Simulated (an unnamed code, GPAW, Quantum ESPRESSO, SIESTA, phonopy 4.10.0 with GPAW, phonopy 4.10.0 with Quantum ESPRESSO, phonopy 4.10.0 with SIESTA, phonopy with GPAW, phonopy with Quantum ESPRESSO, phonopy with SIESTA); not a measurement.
# NaCl (Fm-3m): zone-centre modes from displaced atoms

Aim: the zone-centre modes of NaCl (Fm-3m) from the forces on displaced atoms, in more than one program.

Program: Quantum ESPRESSO 7.5. Level of theory: DFT LDA, plane waves, GBRV ultrasoft pseudopotentials (first level). Results are calculated unless marked as measured.

The database entry behind the starting cell differs from later determinations by our own check (an axis about 0.4 % short against later determinations), so it need not match the best structure at ambient conditions.

## (1) Set-up

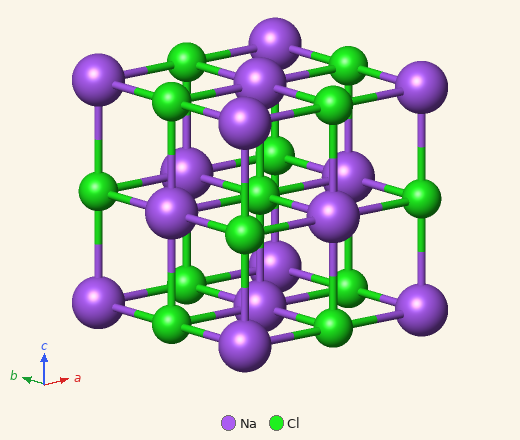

The starting structure, seen from a free direction (sodium purple, chlorine green). This picture shows the conventional cell, with its axes. Some periodic images of atoms are drawn too.

## (2) A first look

A cheap run with smearing and empty bands tells whether the crystal has a gap, which sets the smearing width and the k meshes later on.

This step: DFT LDA, scalar-relativistic, plane waves, PAW; PAW set soft_1 (unnamed code).

Contents of input.yaml:

```yaml
crystal:
  lattice:
    - [0.0, 2.81, 2.81]
    - [2.81, 0.0, 2.81]
    - [2.81, 2.81, 0.0]
  atoms:
    - { symbol: Na, position: [0.0, 0.0, 0.0] }
    - { symbol: Cl, position: [0.5, 0.5, 0.5] }
kpoints:
  mp_grid: { grid: [6, 6, 6] }
hamiltonian:
  xc: lda
  pseudopotentials: { kind: paw, paw: { folder: soft_1 }, xc_functional: pbe }
scf:
  occupations: { method: gaussian, width: 0.1 }
output:
  forces: true
  stress: true
  eigenvalues: true
```

Command:

```
$ dft run input.yaml --threads 4 --pin off --max-ram 9216MiB --backend cpu --events-out ev --progress --plain --runs-dir out
```

Planned after this: relaxing the cell, Quantum ESPRESSO LDA; displaced cells, Quantum ESPRESSO LDA (own cell); from forces to phonons, Quantum ESPRESSO LDA (own cell); relaxing the cell, GPAW LDA; forces on displaced atoms, GPAW LDA (own cell); from forces to phonons, GPAW LDA (own cell); the two compared: Quantum ESPRESSO LDA GBRV ultrasoft 45 (own cell) and GPAW LDA 650 (own cell); relaxing the cell, SIESTA LDA DZP; forces on displaced atoms, SIESTA LDA DZP (own cell); force constants by phonopy, SIESTA LDA DZP (own cell); side by side: Quantum ESPRESSO LDA GBRV ultrasoft 45 (own cell) and SIESTA LDA DZP (own cell); the ladder. Settings of the main run: X LDA, P GBRV ultrasoft, cutoff 45 Ry, smearing width 0.002 Ry, 6×6×6 k-mesh, own relaxed cell on, 1×1×1 supercell, displacement 0.02 Å, n displaced cells 2.

**Question.** What will these runs give for the highest and lowest optical mode, Quantum ESPRESSO LDA GBRV ultrasoft 45 (own cell); and highest optical zone-centre mode (first level)?

2 atoms give 6 modes, of which three are translations at zero and 3 are optical. In the optical mode the centre of mass rests, so Na takes the share M(Cl)/(M(Na) + M(Cl)) = 61 % of the kinetic energy. With Quantum ESPRESSO LDA the optical modes of NaCl at the zone centre lie at 189 cm⁻¹, so it is stable at Γ. Without the LO-TO term the highest polar mode is the transverse one.

| Item | Value |
| --- | --- |
| highest and lowest optical mode, Quantum ESPRESSO LDA GBRV ultrasoft 45 (own cell) | 189 and 189 cm⁻¹ |
| highest and lowest optical mode, GPAW LDA 650 (own cell) | 188 and 188 cm⁻¹ |
| highest and lowest optical mode, SIESTA LDA DZP (own cell) | 198 and 198 cm⁻¹ |
| highest optical zone-centre mode (no LO-TO term) (first level) | 189.1 cm⁻¹ |

Each in its own relaxed cell, GPAW LDA 650 misses Quantum ESPRESSO LDA GBRV ultrasoft 45 by 0.51 %, and SIESTA LDA DZP, the farthest, misses it by 4.5 % of its highest frequency (root mean square). GPAW LDA 650 (own cell) and SIESTA LDA DZP (own cell) stand 5.0 % apart by the same measure. Where modes are paired by rank, a crossing of modes can hide larger changes than these shares show. No row of the table has an imaginary mode at the zone centre; other wavevectors were not solved. No LO-TO term was added to the displaced-cell results, so polar modes near Γ lack their splitting. These are harmonic frequencies at zero temperature: anharmonic shifts and linewidths and thermal expansion are left out. The unnamed code's run uses PAW files made for PBE under another functional.

Wall times in the study that this comes from, which may hold more runs than are used here (LDA, NaCl, 2 atoms), on shared hosts:

| program | run | k-mesh | cutoff | basis | supercell | hardware | wall time |
| --- | --- | --- | --- | --- | --- | --- | --- |
| unnamed code | SCF | 6×6×6 | 420 eV | – | – | 4 threads of Intel Xeon at 2.50GHz (Skylake/Cascade Lake) | 2.5 s |

[Host names and launcher messages were left out of these logs when they were recorded.]

[Logs are printed without paths, hosts, clocks, repeated set-up lines and the standing remarks that a program may print on its own settings, such as how far it seeks lower states.]

[Hosts, paths, dates, database ids (printed as entryN), source tags and the programs' standing remarks are cut or masked in the printed files.]
